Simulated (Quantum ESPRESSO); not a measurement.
**How biaxial strain moves the moments of MnPd**

How does biaxial strain change the magnetic state of MnPd?

Program: Quantum ESPRESSO 7.5. Level of theory: LDA; plane waves with GBRV 1.5 LDA potentials, no spin-orbit coupling. Results are calculated unless marked as measured.

### 1. The starting structure

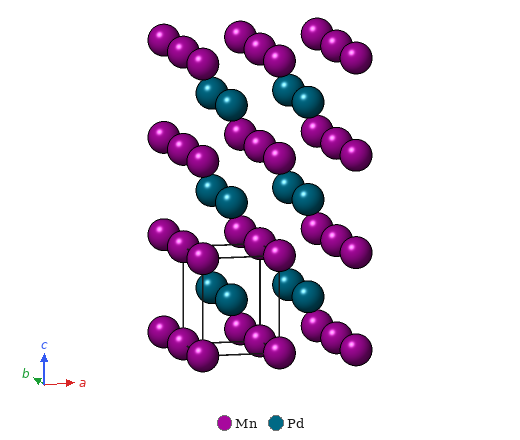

The cell as given, slightly off an axis (manganese purple, palladium blue). 2×2×3 cells are drawn. Some periodic images of atoms are drawn too.

The cell comes from the Crystallography Open Database.

### 2. Biaxial 0.94, ferro +

Lengths in the Cartesian xy plane scale by the factor; z is kept. Atoms keep their fractional places. Seeded atoms are those given a starting moment.

pw.in

```
&CONTROL
  calculation = 'scf'
  prefix = 'pwscf'
  outdir = './tmp'
  pseudo_dir = './pseudo'
  disk_io = 'nowf'
  tprnfor = .true.
  tstress = .true.
/
&SYSTEM
  ibrav = 0
  nat = 2
  ntyp = 2
  ecutwfc = 40
  ecutrho = 280
  nbnd = 24
  occupations = 'smearing'
  smearing = 'fd'
  degauss = 0.00367493
  nspin = 2
  starting_magnetization(1) = 0.2333
  starting_magnetization(2) = 0
/
&ELECTRONS
  conv_thr = 4d-09
  electron_maxstep = 150
  mixing_beta = 0.3
/
ATOMIC_SPECIES
Mn     54.9380 mn_lda_v1.5.uspp.F.UPF
Pd    106.4200 pd_lda_v1.4.uspp.F.UPF
CELL_PARAMETERS bohr
   5.1105375369    0.0000000000    0.0000000000
   0.0000000000    5.1105375369    0.0000000000
   0.0000000000    0.0000000000    6.7746681568
ATOMIC_POSITIONS crystal
Mn      0.0000000000    0.0000000000    0.0000000000
Pd      0.5000000000    0.5000000000    0.5000000000
K_POINTS automatic
10 10 10 0 0 0
```

Started as:

```console
OMP_NUM_THREADS=1 mpirun -n 2 pw.x -nk 2 -in pw.in > pw.out
```

The program printed:

```text
Program PWSCF v.7.5 starts

     Message from routine setup:
     using ibrav=0 with symmetry is DISCOURAGED, use correct ibrav instead

     K-points division:     npool     =       2
     Subspace diagonalization in iterative solution of the eigenvalue problem:

     bravais-lattice index     =            0
     lattice parameter (alat)  =       5.1105  a.u.
     unit-cell volume          =     176.9380 (a.u.)^3
     number of atoms/cell      =            2
     number of atomic types    =            2
     number of electrons       =        31.00
     number of Kohn-Sham states=           24
     kinetic-energy cutoff     =      40.0000  Ry
     charge density cutoff     =     280.0000  Ry
     scf convergence threshold =      4.0E-09
     mixing beta               =       0.3000
     number of iterations used =            8  plain     mixing
     Exchange-correlation=  SLA  PZ   NOGX NOGC
                           (   1   1   0   0   0   0   0)

     celldm(1)=   5.110538  celldm(2)=   0.000000  celldm(3)=   0.000000
     celldm(4)=   0.000000  celldm(5)=   0.000000  celldm(6)=   0.000000

     crystal axes: (cart. coord. in units of alat)
               a(1) = (   1.000000   0.000000   0.000000 )
               a(2) = (   0.000000   1.000000   0.000000 )
               a(3) = (   0.000000   0.000000   1.325627 )

     reciprocal axes: (cart. coord. in units 2 pi/alat)
               b(1) = (  1.000000  0.000000  0.000000 )
               b(2) = (  0.000000  1.000000  0.000000 )
               b(3) = (  0.000000  0.000000  0.754360 )

     PseudoPot. # 1 for Mn read from file:
     mn_lda_v1.5.uspp.F.UPF
     Pseudo is Ultrasoft + core correction, Zval = 15.0

     PseudoPot. # 2 for Pd read from file:
     pd_lda_v1.4.uspp.F.UPF
     Pseudo is Ultrasoft + core correction, Zval = 16.0

     atomic species   valence    mass     pseudopotential
     Mn               15.00    54.93800     Mn( 1.00)
     Pd               16.00   106.42000     Pd( 1.00)

     Starting magnetic structure
     atomic species   magnetization
     Mn              0.233
     Pd              0.000

     16 Sym. Ops., with inversion, found

   Cartesian axes

     site n.     atom                  positions (alat units)
         1        Mn     tau(   1) = (   0.0000000   0.0000000   0.0000000  )
         2        Pd     tau(   2) = (   0.5000000   0.5000000   0.6628137  )

     number of k points=   126  Fermi-Dirac smearing, width (Ry)=  0.0037

     Number of k-points >= 100: set verbosity='high' to print them.

     Dense  grid:    14045 G-vectors     FFT dimensions: (  27,  27,  40)

     Smooth grid:     6015 G-vectors     FFT dimensions: (  24,  24,  27)

     Check: negative core charge=   -0.000034
     Generating pointlists ...
     new r_m :   0.3998 (alat units)  2.0431 (a.u.) for type    1
     new r_m :   0.3998 (alat units)  2.0431 (a.u.) for type    2

     Initial potential from superposition of free atoms

     starting charge      29.9999, renormalised to      31.0000

     negative rho (up, down):  3.559E-02 3.567E-02
     Starting wfcs are   25 randomized atomic wfcs

     Self-consistent Calculation

     iteration #  1     ecut=    40.00 Ry     beta= 0.30
     Davidson diagonalization with overlap
     ethr =  1.00E-02,  avg # of iterations =  4.4

     negative rho (up, down):  3.517E-02 3.531E-02

     total energy              =    -409.00812662 Ry
     estimated scf accuracy    <       4.02222829 Ry

     total magnetization       =     2.01 Bohr mag/cell
     absolute magnetization    =     2.24 Bohr mag/cell

     iteration #  2     ecut=    40.00 Ry     beta= 0.30
     Davidson diagonalization with overlap
     ethr =  1.00E-02,  avg # of iterations =  2.0

     negative rho (up, down):  3.573E-02 3.586E-02

     total energy              =    -409.47629648 Ry
     estimated scf accuracy    <       3.84881206 Ry

     total magnetization       =     1.97 Bohr mag/cell
     absolute magnetization    =     2.02 Bohr mag/cell

     [... further iterations left out ...]

     iteration # 15     ecut=    40.00 Ry     beta= 0.30
     Davidson diagonalization with overlap
     ethr =  9.54E-11,  avg # of iterations =  2.1

     negative rho (up, down):  3.675E-02 3.612E-02

     total energy              =    -409.97565016 Ry
     estimated scf accuracy    <       0.00000002 Ry

     total magnetization       =     3.91 Bohr mag/cell
     absolute magnetization    =     3.95 Bohr mag/cell

     iteration # 16     ecut=    40.00 Ry     beta= 0.30
     Davidson diagonalization with overlap
     ethr =  7.64E-11,  avg # of iterations =  1.5

     negative rho (up, down):  3.675E-02 3.611E-02

     Magnetic moment per site  (integrated on atomic sphere of radius R)
     atom   1 (R=0.400)  charge= 13.5516  magn=  3.4219
     atom   2 (R=0.400)  charge= 14.2282  magn=  0.3574

     End of self-consistent calculation

     Number of k-points >= 100: set verbosity='high' to print the bands.

     the Fermi energy is    19.0590 ev

!    total energy              =    -409.97565019 Ry
     estimated scf accuracy    <          5.9E-11 Ry
     smearing contrib. (-TS)   =      -0.00140447 Ry
     internal energy E=F+TS    =    -409.97424572 Ry

     The total energy is F=E-TS. E is the sum of the following terms:
     one-electron contribution =    -126.95438454 Ry
     hartree contribution      =      86.17620044 Ry
     xc contribution           =     -57.58164209 Ry
     ewald contribution        =    -311.61441953 Ry

     total magnetization       =     3.91 Bohr mag/cell
     absolute magnetization    =     3.95 Bohr mag/cell

     convergence has been achieved in  16 iterations

     negative rho (up, down):  3.675E-02 3.611E-02

     Forces acting on atoms (cartesian axes, Ry/au):

     atom    1 type  1   force =     0.00000000    0.00000000    0.00000000
     atom    2 type  2   force =     0.00000000    0.00000000    0.00000000

     Total force =     0.000000     Total SCF correction =     0.000000

     Computing stress (Cartesian axis) and pressure

     negative rho (up, down):  3.675E-02 3.611E-02
          total   stress  (Ry/bohr**3)                   (kbar)     P=       82.48
   0.00069066   0.00000000   0.00000000          101.60        0.00        0.00
   0.00000000   0.00069066   0.00000000            0.00      101.60        0.00
   0.00000000   0.00000000   0.00030079            0.00        0.00       44.25

=------------------------------------------------------------------------------=
   JOB DONE.
=------------------------------------------------------------------------------=
```

It took 55 s on 2 MPI ranks of Arm Neoverse V1, shared host; peak memory 0.22 GiB; 1.8 min of CPU time.

Spin moment in the atom's sphere by atom:

```csv
atom,spin moment in the atom's sphere (μB)
Mn1,3.42
Pd2,0.36
```

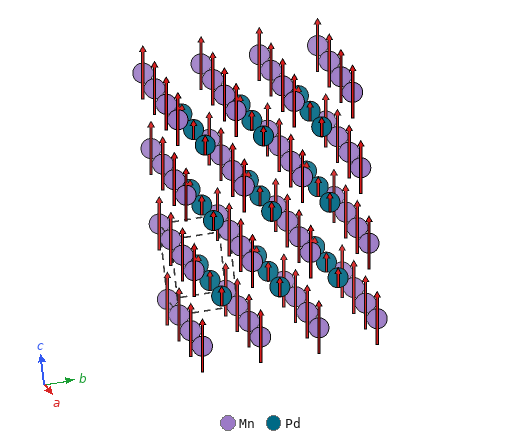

Spin moment in the atom's sphere as arrows, the longest 3.42 μB. Up and down stand for the sign. Arrows give size and sign along the axis of quantisation, drawn up and down the page. Each arrow also spans its atom, so small moments look longer than they are. 3×3×3 cells are drawn. Some periodic images of atoms are drawn too.

Numbers from this step:

* smearing term TS: 0.01911 eV
* pressure: 8.248 GPa
* magnetization: 3.907 μB
* absolute magnetization: 3.952 μB
* final state: ferromagnetic

### 3. Biaxial 0.94, antiferro q=(0,1/2,0) +-

The wavevector q is in fractions of the reciprocal vectors of the crystal's primitive cell, as the cells of these inputs are built from it; moments change sign between cells as cos(2π q·R).

pw.in

```
&CONTROL
  calculation = 'scf'
  prefix = 'pwscf'
  outdir = './tmp'
  pseudo_dir = './pseudo'
  disk_io = 'nowf'
  tprnfor = .true.
  tstress = .true.
/
&SYSTEM
  ibrav = 0
  nat = 4
  ntyp = 3
  ecutwfc = 40
  ecutrho = 280
  nbnd = 41
  occupations = 'smearing'
  smearing = 'fd'
  degauss = 0.00367493
  nspin = 2
  starting_magnetization(1) = 0.2333
  starting_magnetization(2) = -0.2333
  starting_magnetization(3) = 0
/
&ELECTRONS
  conv_thr = 8d-09
  electron_maxstep = 150
  mixing_beta = 0.3
/
ATOMIC_SPECIES
Mn1    54.9380 mn_lda_v1.5.uspp.F.UPF
Mn2    54.9380 mn_lda_v1.5.uspp.F.UPF
Pd    106.4200 pd_lda_v1.4.uspp.F.UPF
CELL_PARAMETERS bohr
   5.1105375369    0.0000000000    0.0000000000
   0.0000000000   10.2210750738    0.0000000000
   0.0000000000    0.0000000000    6.7746681568
ATOMIC_POSITIONS crystal
Mn1     0.0000000000    0.0000000000    0.0000000000
Mn2     0.0000000000    0.5000000000    0.0000000000
Pd      0.5000000000    0.2500000000    0.5000000000
Pd      0.5000000000    0.7500000000    0.5000000000
K_POINTS automatic
10 5 10 0 0 0
```

The program printed:

```text
     [... lines left out ...]
Program PWSCF v.7.5 starts
     [... lines left out ...]
     number of atoms/cell      =            4
     [... lines left out ...]
     number of electrons       =        62.00
     number of Kohn-Sham states=           41
     kinetic-energy cutoff     =      40.0000  Ry
     charge density cutoff     =     280.0000  Ry
     scf convergence threshold =      8.0E-09
     [... lines left out ...]
      8 Sym. Ops., with inversion, found
     [... lines left out ...]
     number of k points=   108  Fermi-Dirac smearing, width (Ry)=  0.0037
     [... lines left out ...]
     iteration # 14     ecut=    40.00 Ry     beta= 0.30
     [... lines left out ...]
     Magnetic moment per site  (integrated on atomic sphere of radius R)
     atom   1 (R=0.400)  charge= 13.5460  magn=  3.3316
     atom   2 (R=0.400)  charge= 13.5460  magn= -3.3316
     atom   3 (R=0.400)  charge= 14.2248  magn=  0.0000
     atom   4 (R=0.400)  charge= 14.2248  magn=  0.0000
     [... lines left out ...]
     the Fermi energy is    19.1520 ev
!    total energy              =    -819.98638992 Ry
     estimated scf accuracy    <          2.6E-09 Ry
     smearing contrib. (-TS)   =      -0.00150808 Ry
     [... lines left out ...]
     total magnetization       =    -0.00 Bohr mag/cell
     absolute magnetization    =     7.15 Bohr mag/cell
     convergence has been achieved in  14 iterations
     [... lines left out ...]
     Total force =     0.000005     Total SCF correction =     0.000024
     [... lines left out ...]
          total   stress  (Ry/bohr**3)                   (kbar)     P=       44.03
     [... lines left out ...]
```

It took 2.7 min on 2 MPI ranks; peak memory 0.41 GiB; 5.4 min of CPU time.

Spin moment in the atom's sphere by atom:

| atom | spin moment in the atom's sphere (μB) |
| --- | --- |
| Mn1 | 3.33 |
| Mn2 | -3.33 |
| Pd3 | 0.00 |
| Pd4 | 0.00 |

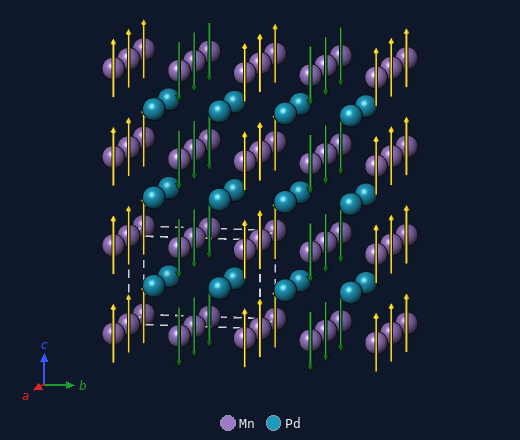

Spin moment in the atom's sphere as arrows, the longest 3.33 μB. Up and down stand for the sign. Arrows give size and sign along the axis of quantisation, drawn up and down the page. The two directions have two colours. 2×2×3 cells are drawn. Some periodic images of atoms are drawn too.

This step gave:

- smearing term TS: 0.02052 eV
- pressure: 4.403 GPa
- magnetization: 0 μB
- absolute magnetization: 7.146 μB
- final state: antiferromagnetic

### 4. Biaxial 0.94, no spin polarisation

pw.in

```
&CONTROL
  calculation = 'scf'
  prefix = 'pwscf'
  outdir = './tmp'
  pseudo_dir = './pseudo'
  disk_io = 'nowf'
  tprnfor = .true.
  tstress = .true.
/
&SYSTEM
  ibrav = 0
  nat = 2
  ntyp = 2
  ecutwfc = 40
  ecutrho = 280
  nbnd = 23
  occupations = 'smearing'
  smearing = 'fd'
  degauss = 0.00367493
/
&ELECTRONS
  conv_thr = 4d-09
  electron_maxstep = 150
  mixing_beta = 0.3
/
ATOMIC_SPECIES
Mn     54.9380 mn_lda_v1.5.uspp.F.UPF
Pd    106.4200 pd_lda_v1.4.uspp.F.UPF
CELL_PARAMETERS bohr
   5.1105375369    0.0000000000    0.0000000000
   0.0000000000    5.1105375369    0.0000000000
   0.0000000000    0.0000000000    6.7746681568
ATOMIC_POSITIONS crystal
Mn      0.0000000000    0.0000000000    0.0000000000
Pd      0.5000000000    0.5000000000    0.5000000000
K_POINTS automatic
10 10 10 0 0 0
```

The program printed:

```text
     [... lines left out ...]
Program PWSCF v.7.5 starts
     [... lines left out ...]
     number of atoms/cell      =            2
     [... lines left out ...]
     number of electrons       =        31.00
     number of Kohn-Sham states=           23
     kinetic-energy cutoff     =      40.0000  Ry
     charge density cutoff     =     280.0000  Ry
     scf convergence threshold =      4.0E-09
     [... lines left out ...]
     16 Sym. Ops., with inversion, found
     [... lines left out ...]
     number of k points=   126  Fermi-Dirac smearing, width (Ry)=  0.0037
     [... lines left out ...]
     iteration # 13     ecut=    40.00 Ry     beta= 0.30
     [... lines left out ...]
     the Fermi energy is    18.8949 ev
!    total energy              =    -409.94631962 Ry
     estimated scf accuracy    <          6.2E-12 Ry
     smearing contrib. (-TS)   =      -0.00279812 Ry
     [... lines left out ...]
     convergence has been achieved in  13 iterations
     [... lines left out ...]
     Total force =     0.000000     Total SCF correction =     0.000000
     [... lines left out ...]
          total   stress  (Ry/bohr**3)                   (kbar)     P=     -155.82
     [... lines left out ...]
```

It took 22 s on 2 MPI ranks; peak memory 0.18 GiB.

Numbers from this step:

```
smearing term TS : 0.03807 eV
pressure         : -15.58 GPa
final state      : non-magnetic (no spin polarisation)
```

### 5. Biaxial 1.06, ferro +

Changes to pw.in since step 4:

```diff
@@ -15,3 +15,3 @@
   ecutrho = 280
-  nbnd = 23
+  nbnd = 24
   occupations = 'smearing'
@@ -19,2 +19,5 @@
   degauss = 0.00367493
+  nspin = 2
+  starting_magnetization(1) = 0.2333
+  starting_magnetization(2) = 0
 /
@@ -29,4 +32,4 @@
 CELL_PARAMETERS bohr
-   5.1105375369    0.0000000000    0.0000000000
-   0.0000000000    5.1105375369    0.0000000000
+   5.7629465842    0.0000000000    0.0000000000
+   0.0000000000    5.7629465842    0.0000000000
    0.0000000000    0.0000000000    6.7746681568
```

The program printed:

```text
     [... lines left out ...]
Program PWSCF v.7.5 starts
     [... lines left out ...]
     number of atoms/cell      =            2
     [... lines left out ...]
     number of electrons       =        31.00
     number of Kohn-Sham states=           24
     kinetic-energy cutoff     =      40.0000  Ry
     charge density cutoff     =     280.0000  Ry
     scf convergence threshold =      4.0E-09
     [... lines left out ...]
     16 Sym. Ops., with inversion, found
     [... lines left out ...]
     number of k points=   126  Fermi-Dirac smearing, width (Ry)=  0.0037
     [... lines left out ...]
     iteration # 12     ecut=    40.00 Ry     beta= 0.30
     [... lines left out ...]
     Magnetic moment per site  (integrated on atomic sphere of radius R)
     atom   1 (R=0.379)  charge= 13.5864  magn=  4.0025
     atom   2 (R=0.379)  charge= 14.5225  magn=  0.3240
     [... lines left out ...]
     the Fermi energy is    14.2341 ev
!    total energy              =    -409.94928877 Ry
     estimated scf accuracy    <          3.8E-09 Ry
     smearing contrib. (-TS)   =      -0.00065508 Ry
     [... lines left out ...]
     total magnetization       =     4.46 Bohr mag/cell
     absolute magnetization    =     4.51 Bohr mag/cell
     convergence has been achieved in  12 iterations
     [... lines left out ...]
     Total force =     0.000000     Total SCF correction =     0.000000
     [... lines left out ...]
          total   stress  (Ry/bohr**3)                   (kbar)     P=     -206.69
     [... lines left out ...]
```

Wall time 46 s (2 MPI ranks); peak memory 0.25 GiB; 92 s of CPU time.

This step gave:

* smearing term TS: 0.008913 eV
* pressure: -20.67 GPa
* magnetization: 4.464 μB
* absolute magnetization: 4.51 μB
* final state: ferromagnetic
* largest moment: 4.003 μB

[end of part 1 of 2]

[Logs and program files are shortened in this print: banners, set-up blocks, solver, clock and traceback lines can be left out without a mark of their own.]

[Logs are printed without paths, hosts, clocks, repeated set-up lines and the standing remarks that a program may print on its own settings, such as how far it seeks lower states.]

[Hosts, paths, dates, database ids (printed as entryN), source tags and the programs' standing remarks are cut or masked in the printed files.]

[Where a cell is said to come from a database of computed structures, the database is the Materials Project.]
